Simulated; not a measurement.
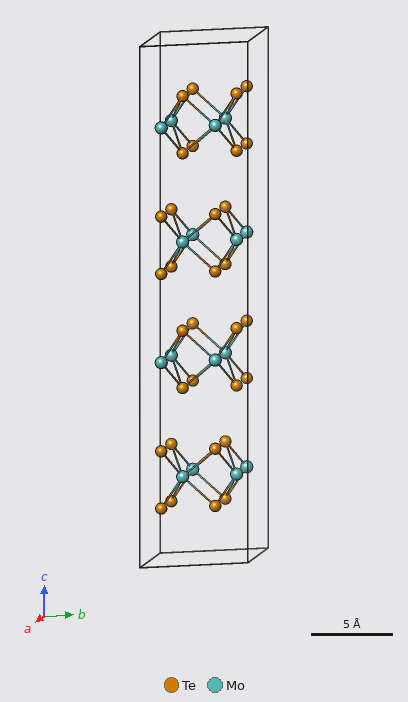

**Figure 1.** The structure as given in the input (ball-and-stick view of the 2 × 2 repeat of the cell, with the vacuum cut short, seen slightly off an axis). Near neighbours in the crystal (not all of them lie inside the picture): Te has 3 Mo at 2.73 Å; Mo has 6 Te at 2.73 Å.

**Run report: MoTe2, geometry relaxation (part 1 of 3)**

The run: geometry relaxation of MoTe2 (12 atoms in the cell). Method and program: DFT PBE, scalar-relativistic, plane waves, PAW, PAW set soft_1, no spin polarisation.

The structure derives from a Materials Project entry.

What the program printed
```
Engine: dft, aarch64-unknown-linux-gnu
Pseudopotentials: kind: paw
Pseudopotential: Te, paw, valence charge 16, recommended cutoff 420 eV (normal), [file]
Pseudopotential: Mo, paw, valence charge 14, recommended cutoff 420 eV (normal), [file]
Functional definition: PBE
  parameter kappa = 0.804
  parameter beta = 0.06672455060314922
  exchange = pbe_x(kappa = kappa, mu = beta*pi^2/3)
  correlation = pbe_c(beta = beta)
Crystal: 12 atoms, lattice volume = 428.277 Å³
Basis set: ecut = 420 eV, 8237 PW (Γ), exchange–correlation on 48×48×540 points (8 copies of the dense FFT grid, shifted against one another)
Bands: 111, of which v1, the nominal top of the filled ones, is band 92 counted from 1 (91 counted from 0)
Symmetry: 12 space group operations
Space group: P-3m1 (ITA 164), of the structure as read, at distance tolerance 7.5e-5 Å
k-points: 12 of 81
Non-local potential: Te, projectors of the file, l = 0: 2, l = 1: 2, l = 2: 2, l = 3: 1
Non-local potential: Mo, projectors of the file, l = 0: 3, l = 1: 2, l = 2: 2, l = 3: 1
PAW form: soft (Blöchl's): semilocal exchange-correlation on the pseudo side does not see the compensation charge
PAW one-centre angular grid: Te, 590 points (default); XC on 64 Gauss nodes
PAW one-centre angular grid: Mo, 590 points (default); XC on 64 Gauss nodes
Initial density: superposition of atomic densities (neutral atoms: chi_scale 0, normalization atom)
Initial wavefunctions: pseudopotential atomic-orbital guess
Functional: x = pbe(κ = 0.804, μ = 0.2195149727645171), c = pbe(β = 0.06672455060314922)
SCF iter   1: F=—  HF=-75670.382836 eV  |F-HF|=—  |Δ(HF+E_count)|=         —  Δρ=4.23e-2  dr2=1.05e1  ethr=3.10e-3  ⟨swp⟩=7.9  Hψ=5398  notcnv=0  defer=1
preconditioner: auto → Resta (q_TF=auto, 2.370 Å⁻¹)  ε∞=5.1  [insulator: Δε(μ)=0.984 eV  Ē_g=7.497 eV  σ=0.020 eV  W_gap=1.00  n_scr=118 (ndim 8)  ℏωp=15.2 eV  f_vac=0.263  D(μ)=0.00/eV (n_scr^D=0)  ε∞_Penn≈5.1  vacuum switching on, ρ_ref=4.1e-3 e/Å³]
SCF iter   2: F=—  HF=-75668.614544 eV  |F-HF|=—  |Δ(HF+E_count)|=    1.77e0  Δρ=1.86e-2  dr2=5.82e0  ethr=3.10e-3  ⟨swp⟩=3.0  Hψ=2280  notcnv=0  defer=144
SCF iter   3: F=—  HF=-75668.033678 eV  |F-HF|=—  |Δ(HF+E_count)|=   5.81e-1  Δρ=1.26e-2  dr2=8.19e-1  ethr=3.10e-3  ⟨swp⟩=2.2  Hψ=1565  notcnv=0  defer=144
SCF iter   4: F=—  HF=-75667.849082 eV  |F-HF|=—  |Δ(HF+E_count)|=   1.85e-1  Δρ=3.14e-3  dr2=6.91e-2  ethr=4.45e-4  ⟨swp⟩=2.0  Hψ=1907  notcnv=0  defer=144
SCF iter   5: F=—  HF=-75667.839705 eV  |F-HF|=—  |Δ(HF+E_count)|=   9.38e-3  Δρ=7.93e-4  dr2=5.05e-3  ethr=3.75e-5  ⟨swp⟩=2.3  Hψ=1663  notcnv=0  defer=144
SCF iter   6: F=—  HF=-75667.840486 eV  |F-HF|=—  |Δ(HF+E_count)|=   7.81e-4  Δρ=5.56e-4  dr2=4.51e-3  ethr=2.74e-6  ⟨swp⟩=2.8  Hψ=1899  notcnv=0  defer=144
SCF iter   7: F=—  HF=-75667.840164 eV  |F-HF|=—  |Δ(HF+E_count)|=   3.22e-4  Δρ=2.22e-4  dr2=6.56e-4  ethr=2.45e-6  ⟨swp⟩=2.0  Hψ=1477  notcnv=0  defer=144
SCF iter   8: F=—  HF=-75667.840192 eV  |F-HF|=—  |Δ(HF+E_count)|=   2.76e-5  Δρ=7.04e-5  dr2=1.01e-4  ethr=3.56e-7  ⟨swp⟩=2.2  Hψ=1540  notcnv=0  defer=144
SCF iter   9: F=—  HF=-75667.840208 eV  |F-HF|=—  |Δ(HF+E_count)|=   1.61e-5  Δρ=4.62e-5  dr2=2.83e-5  ethr=5.48e-8  ⟨swp⟩=2.1  Hψ=1547  notcnv=0  defer=144
SCF iter  10: F=—  HF=-75667.840292 eV  |F-HF|=—  |Δ(HF+E_count)|=   8.40e-5  Δρ=1.07e-5  dr2=1.15e-6  ethr=1.54e-8  ⟨swp⟩=2.1  Hψ=1597  notcnv=0  defer=144
SCF iter  11: F=—  HF=-75667.840293 eV  |F-HF|=—  |Δ(HF+E_count)|=   6.09e-7  Δρ=3.86e-6  dr2=3.47e-7  ethr=6.24e-10  ⟨swp⟩=2.2  Hψ=1597  notcnv=0  defer=144
SCF iter  12: F=—  HF=-75667.840293 eV  |F-HF|=—  |Δ(HF+E_count)|=   7.64e-8  Δρ=2.76e-6  dr2=4.53e-7  ethr=1.88e-10  ⟨swp⟩=2.0  Hψ=1535  notcnv=0  defer=144
SCF iter  13: F=-75667.840293 eV  HF=-75667.840293 eV  |F-HF|=5.11e-8  |Δ(HF+E_count)|=   2.25e-8  Δρ=1.14e-6  dr2=5.58e-8  ethr=5.43e-11  ⟨swp⟩=17.8  Hψ=10788  notcnv=0
SCF 1 converged in 13 iterations: F = -75667.840293 eV  dr2 = 5.58e-8
  greatest PAW one-centre occupation: 0.999 electrons in one spin orbital (limit 2), on the Mo atom at site 11 (counted from 0), in its partial waves of l = 0
relax step   1: F+E_penalty+E_count = -75667.84029250 eV  Δ(F+E_penalty+E_count) = +0.000e0 eV  max|allowed force component| = 2.166e-1 eV/Å  Δτ_max = 0.0000 Å  P = +0.603 GPa  Ω = 428.277 Å³  (13 SCF iters, dr2 threshold 1.00e-7 eV, accepted)
Crystal: 12 atoms, lattice volume = 426.280 Å³
Basis set: ecut = 420 eV, 8261 PW (Γ), exchange–correlation on 48×48×540 points (8 copies of the dense FFT grid, shifted against one another)
Initial density: handed on by an earlier stage of this run
Initial wavefunctions: those handed on with the density
iter 1 solved again at ethr=8.16e-5 eV; its pass at ethr=3.10e-3 eV (dr2=1.50e-1 eV) is discarded
SCF iter   1: F=—  HF=-75667.773336 eV  |F-HF|=—  |Δ(HF+E_count)|=         —  Δρ=5.38e-3  dr2=1.30e-1  ethr=8.16e-5  ⟨swp⟩=3.1  Hψ=6443  notcnv=0
preconditioner: auto → Resta (q_TF=auto, 2.372 Å⁻¹)  ε∞=5.7  [insulator: Δε(μ)=0.914 eV  Ē_g=7.028 eV  σ=0.020 eV  W_gap=1.00  n_scr=118 (ndim 8)  ℏωp=15.3 eV  f_vac=0.265  D(μ)=0.00/eV (n_scr^D=0)  ε∞_Penn≈5.7  vacuum switching on, ρ_ref=3.6e-3 e/Å³]
SCF iter   2: F=—  HF=-75667.758592 eV  |F-HF|=—  |Δ(HF+E_count)|=   1.47e-2  Δρ=2.94e-3  dr2=5.14e-2  ethr=7.07e-5  ⟨swp⟩=3.2  Hψ=1878  notcnv=0
SCF iter   3: F=—  HF=-75667.754910 eV  |F-HF|=—  |Δ(HF+E_count)|=   3.68e-3  Δρ=1.93e-3  dr2=2.14e-2  ethr=2.79e-5  ⟨swp⟩=3.2  Hψ=1958  notcnv=0
SCF iter   4: F=—  HF=-75667.752615 eV  |F-HF|=—  |Δ(HF+E_count)|=   2.30e-3  Δρ=3.70e-4  dr2=9.93e-4  ethr=1.16e-5  ⟨swp⟩=2.3  Hψ=1830  notcnv=0
SCF iter   5: F=—  HF=-75667.752620 eV  |F-HF|=—  |Δ(HF+E_count)|=   5.54e-6  Δρ=1.55e-4  dr2=3.78e-4  ethr=5.40e-7  ⟨swp⟩=2.2  Hψ=1782  notcnv=0
SCF iter   6: F=—  HF=-75667.752608 eV  |F-HF|=—  |Δ(HF+E_count)|=   1.25e-5  Δρ=6.31e-5  dr2=4.98e-5  ethr=2.05e-7  ⟨swp⟩=1.9  Hψ=1440  notcnv=0
SCF iter   7: F=—  HF=-75667.752612 eV  |F-HF|=—  |Δ(HF+E_count)|=   4.18e-6  Δρ=6.48e-5  dr2=6.60e-5  ethr=2.71e-8  ⟨swp⟩=2.1  Hψ=1751  notcnv=0
SCF iter   8: F=—  HF=-75667.752606 eV  |F-HF|=—  |Δ(HF+E_count)|=   5.81e-6  Δρ=1.36e-5  dr2=2.84e-6  ethr=2.71e-8  ⟨swp⟩=2.0  Hψ=1508  notcnv=0
SCF iter   9: F=-75667.752605 eV  HF=-75667.752606 eV  |F-HF|=8.52e-7  |Δ(HF+E_count)|=   9.19e-8  Δρ=6.94e-6  dr2=1.07e-6  ethr=6.52e-10  ⟨swp⟩=15.8  Hψ=11244  notcnv=0
SCF 2 converged in 9 iterations: F = -75667.752605 eV  dr2 = 1.07e-6
[... from here on the iterations of each SCF are left out, up to the last one ...]
relax step   2: F+E_penalty+E_count = -75667.75260529 eV  Δ(F+E_penalty+E_count) = +8.769e-2 eV  max|allowed force component| = 5.710e-1 eV/Å  Δτ_max = 0.1332 Å  P = -1.184 GPa  Ω = 426.280 Å³  energy of the carried Pulay correction = +2.843e-4 eV  (9 SCF iters, dr2 threshold 1.20e-6 eV, rejected (line search))
Crystal: 12 atoms, lattice volume = 431.776 Å³
Basis set: ecut = 420 eV, 8333 PW (Γ), exchange–correlation on 48×48×540 points (8 copies of the dense FFT grid, shifted against one another)
preconditioner: auto → Resta (q_TF=auto, 2.367 Å⁻¹)  ε∞=5.6  [insulator: Δε(μ)=1.009 eV  Ē_g=7.064 eV  σ=0.020 eV  W_gap=1.00  n_scr=118 (ndim 8)  ℏωp=15.2 eV  f_vac=0.275  D(μ)=0.00/eV (n_scr^D=0)  ε∞_Penn≈5.6  vacuum switching on, ρ_ref=3.6e-3 e/Å³]
SCF 3 converged in 13 iterations: F = -75667.857470 eV  dr2 = 4.02e-11
relax step   3: F+E_penalty+E_count = -75667.85746957 eV  Δ(F+E_penalty+E_count) = -1.718e-2 eV  max|allowed force component| = 2.369e-2 eV/Å  Δτ_max = 0.0645 Å  P = -0.039 GPa  Ω = 431.776 Å³  energy of the carried Pulay correction = -4.930e-4 eV  (13 SCF iters, accepted)
Crystal: 12 atoms, lattice volume = 433.738 Å³
Basis set: ecut = 420 eV, 8371 PW (Γ), exchange–correlation on 48×48×540 points (8 copies of the dense FFT grid, shifted against one another)
preconditioner: auto → Resta (q_TF=auto, 2.365 Å⁻¹)  ε∞=5.6  [insulator: Δε(μ)=1.033 eV  Ē_g=7.078 eV  σ=0.020 eV  W_gap=1.00  n_scr=118 (ndim 8)  ℏωp=15.1 eV  f_vac=0.280  D(μ)=0.00/eV (n_scr^D=0)  ε∞_Penn≈5.6  vacuum switching on, ρ_ref=3.6e-3 e/Å³]
SCF 4 converged in 9 iterations: F = -75667.859659 eV  dr2 = 3.31e-8
relax step   4: F+E_penalty+E_count = -75667.85965872 eV  Δ(F+E_penalty+E_count) = -2.189e-3 eV  max|allowed force component| = 1.823e-2 eV/Å  Δτ_max = 0.0537 Å  P = -0.017 GPa  Ω = 433.738 Å³  energy of the carried Pulay correction = -7.665e-4 eV  (9 SCF iters, dr2 threshold 3.51e-8 eV, accepted)
Crystal: 12 atoms, lattice volume = 437.021 Å³
Basis set: ecut = 420 eV, 8443 PW (Γ), exchange–correlation on 48×48×540 points (8 copies of the dense FFT grid, shifted against one another)
preconditioner: auto → Resta (q_TF=auto, 2.362 Å⁻¹)  ε∞=5.5  [insulator: Δε(μ)=1.036 eV  Ē_g=7.076 eV  σ=0.020 eV  W_gap=1.00  n_scr=118 (ndim 8)  ℏωp=15.1 eV  f_vac=0.290  D(μ)=0.00/eV (n_scr^D=0)  ε∞_Penn≈5.5  vacuum switching on, ρ_ref=3.6e-3 e/Å³]
SCF 5 converged in 11 iterations: F = -75667.860680 eV  dr2 = 7.40e-9
relax step   5: F+E_penalty+E_count = -75667.86068001 eV  Δ(F+E_penalty+E_count) = -1.021e-3 eV  max|allowed force component| = 9.733e-4 eV/Å  Δτ_max = 0.0713 Å  P = +0.001 GPa  Ω = 437.021 Å³  energy of the carried Pulay correction = -1.220e-3 eV  (11 SCF iters, dr2 threshold 2.08e-8 eV, accepted)
Crystal: 12 atoms, lattice volume = 438.073 Å³
Basis set: ecut = 420 eV, 8455 PW (Γ), exchange–correlation on 48×48×540 points (8 copies of the dense FFT grid, shifted against one another)
preconditioner: auto → Resta (q_TF=auto, 2.361 Å⁻¹)  ε∞=5.5  [insulator: Δε(μ)=1.041 eV  Ē_g=7.078 eV  σ=0.020 eV  W_gap=1.00  n_scr=120 (ndim 8)  ℏωp=15.1 eV  f_vac=0.293  D(μ)=0.00/eV (n_scr^D=0)  ε∞_Penn≈5.5  vacuum switching on, ρ_ref=3.6e-3 e/Å³]
SCF 6 converged in 12 iterations: F = -75667.860673 eV  dr2 = 3.80e-11
relax step   6: F+E_penalty+E_count = -75667.86067288 eV  Δ(F+E_penalty+E_count) = +7.136e-6 eV  max|allowed force component| = 9.666e-4 eV/Å  Δτ_max = 0.0238 Å  P = +0.006 GPa  Ω = 438.073 Å³  energy of the carried Pulay correction = -1.363e-3 eV  (12 SCF iters, accepted)
Crystal: 12 atoms, lattice volume = 438.500 Å³
preconditioner: auto → Resta (q_TF=auto, 2.361 Å⁻¹)  ε∞=5.5  [insulator: Δε(μ)=1.041 eV  Ē_g=7.078 eV  σ=0.020 eV  W_gap=1.00  n_scr=120 (ndim 8)  ℏωp=15.0 eV  f_vac=0.294  D(μ)=0.00/eV (n_scr^D=0)  ε∞_Penn≈5.5  vacuum switching on, ρ_ref=3.6e-3 e/Å³]
SCF 7 converged in 11 iterations: F = -75667.860626 eV  dr2 = 5.44e-11
relax step   7: F+E_penalty+E_count = -75667.86062583 eV  Δ(F+E_penalty+E_count) = +4.705e-5 eV  max|allowed force component| = 1.269e-4 eV/Å  Δτ_max = 0.0075 Å  P = -0.000 GPa  Ω = 438.500 Å³  energy of the carried Pulay correction = -1.422e-3 eV  (11 SCF iters, accepted)
Initial wavefunctions: pseudopotential atomic-orbital guess (no wavefunctions were taken with the density)
iter 1 solved again at ethr=3.52e-7 eV; its pass at ethr=3.10e-3 eV (dr2=6.49e-4 eV) is discarded
SCF iter   1: F=—  HF=-75667.861117 eV  |F-HF|=—  |Δ(HF+E_count)|=         —  Δρ=7.76e-5  dr2=2.14e-6  ethr=3.52e-7  ⟨swp⟩=5.2  Hψ=10078  notcnv=0
preconditioner: auto → Resta (q_TF=auto, 2.361 Å⁻¹)  ε∞=5.5  [insulator: Δε(μ)=1.042 eV  Ē_g=7.078 eV  σ=0.020 eV  W_gap=1.00  n_scr=120 (ndim 8)  ℏωp=15.0 eV  f_vac=0.294  D(μ)=0.00/eV (n_scr^D=0)  ε∞_Penn≈5.5  vacuum switching on, ρ_ref=3.6e-3 e/Å³]
SCF iter   2: F=—  HF=-75667.861805 eV  |F-HF|=—  |Δ(HF+E_count)|=   6.88e-4  Δρ=3.89e-5  dr2=4.98e-7  ethr=1.16e-9  ⟨swp⟩=3.5  Hψ=2934  notcnv=0
SCF iter   3: F=—  HF=-75667.862029 eV  |F-HF|=—  |Δ(HF+E_count)|=   2.24e-4  Δρ=5.99e-6  dr2=2.62e-7  ethr=2.71e-10  ⟨swp⟩=3.1  Hψ=2842  notcnv=0
SCF iter   4: F=—  HF=-75667.862031 eV  |F-HF|=—  |Δ(HF+E_count)|=   1.95e-6  Δρ=2.93e-6  dr2=1.38e-8  ethr=1.42e-10  ⟨swp⟩=2.0  Hψ=1512  notcnv=0
SCF iter   5: F=—  HF=-75667.862033 eV  |F-HF|=—  |Δ(HF+E_count)|=   2.03e-6  Δρ=9.62e-7  dr2=4.95e-9  ethr=7.52e-12  ⟨swp⟩=2.9  Hψ=1866  notcnv=0
SCF iter   6: F=—  HF=-75667.862033 eV  |F-HF|=—  |Δ(HF+E_count)|=   3.50e-7  Δρ=2.81e-7  dr2=1.27e-9  ethr=2.69e-12  ⟨swp⟩=2.3  Hψ=1667  notcnv=0
SCF iter   7: F=—  HF=-75667.862033 eV  |F-HF|=—  |Δ(HF+E_count)|=   1.67e-8  Δρ=1.02e-7  dr2=1.99e-10  ethr=1.00e-12  ⟨swp⟩=2.0  Hψ=1421  notcnv=0
SCF iter   8: F=-75667.862033 eV  HF=-75667.862033 eV  |F-HF|=1.46e-11  |Δ(HF+E_count)|=   1.66e-9  Δρ=3.48e-8  dr2=3.96e-11  ethr=1.00e-12  ⟨swp⟩=9.0  Hψ=6532  notcnv=0
SCF 8 converged in 8 iterations: F = -75667.862033 eV  dr2 = 3.96e-11
relax step   8: F+E_penalty+E_count = -75667.86203327 eV  Δ(F+E_penalty+E_count) = -1.407e-3 eV  max|allowed force component| = 2.003e-4 eV/Å  Δτ_max = 0.0000 Å  P = -0.002 GPa  Ω = 438.500 Å³  stress off target by 2.31e-3 GPa  SCF on the basis re-selected at this cell (its energy is not comparable with the rows above)  (8 SCF iters)
```

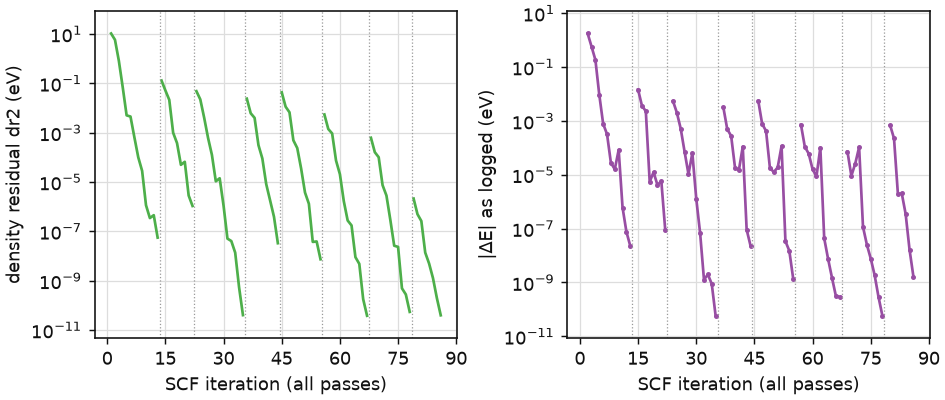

**Figure 2.** Convergence of the self-consistent field: density residual dr2 and size of the energy change against the SCF iteration. The dotted lines part the SCF passes of the relaxation: geometry steps, rejected trials and re-solves on a re-selected basis. The 8 passes take 8 to 13 iterations each, 86 in all.

Time and hardware: the PBE cell relaxation behind this (12 atoms in its input) took 1.8 min (wall time) on 4 threads of Arm Neoverse V1, with a peak memory of 1.5 GiB. Command: `dft run input.yaml --threads 4 --pin off --max-ram 8192MiB --backend cpu --events-out ev --progress --plain --runs-dir out`. The host was shared with other jobs. The program was a development build.
